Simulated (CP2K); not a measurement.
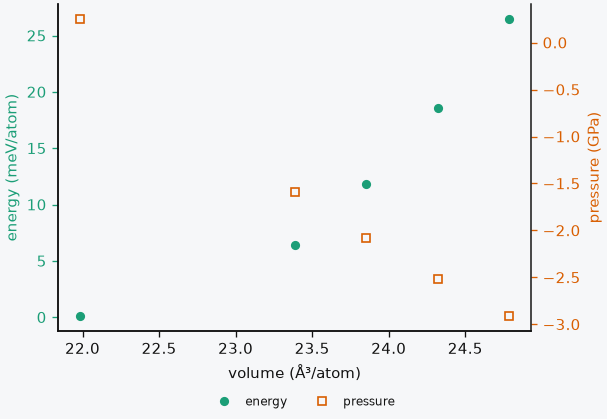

Plotted: energy and pressure against volume for Na₂S, space group Fm-3m (No. 225).

The given structure:
```cif
data_structure
_symmetry_space_group_name_H-M 'P 1'
_symmetry_Int_Tables_number 1
_cell_length_a 4.6294
_cell_length_b 4.6294
_cell_length_c 4.6294
_cell_angle_alpha 60.000
_cell_angle_beta 60.000
_cell_angle_gamma 60.000
_cell_volume 70.16
loop_
_atom_site_label
_atom_site_type_symbol
_atom_site_fract_x
_atom_site_fract_y
_atom_site_fract_z
_atom_site_occupancy
S1 S 0.00000 0.00000 0.00000 1
Na1 Na 0.75000 0.75000 0.75000 1
Na2 Na 0.25000 0.25000 0.25000 1
```

How it was computed, with CP2K 2026.2: DFT in Gaussian orbitals with a plane-wave density, no spin polarisation; energies at scaled volumes of the given cell, shape and fractions fixed, counted from the fit's minimum, third-order Birch-Murnaghan fit. Level: LDA.

k mesh 7×7×7; occupations Fermi–Dirac; smearing width 0.05 eV; potentials GTH PADE with UZH DZVP basis; density cutoff 18370 eV; program settings ngrids 5, basis sets S DZVP-MOLOPT-PBE-GTH-q6, basis sets Na DZVP-MOLOPT-PBE-GTH-q9, cutoff ry 1350 Ry, rel cutoff ry 60 Ry.

The points at volume 22.45 Å³/atom and 22.92 Å³/atom are left out of the plot. What values does the calculation give there?

| volume (Å³/atom) | energy (meV/atom) | pressure (GPa) |
| --- | --- | --- |
| 22.45 | 0.42 | −0.43 |
| 22.92 | 2.59 | −1.04 |

The LDA equation of state behind this (3 atoms in its input) took 85 s on 2 threads of Arm Neoverse V2. The host was shared with other jobs, which can slow a run.
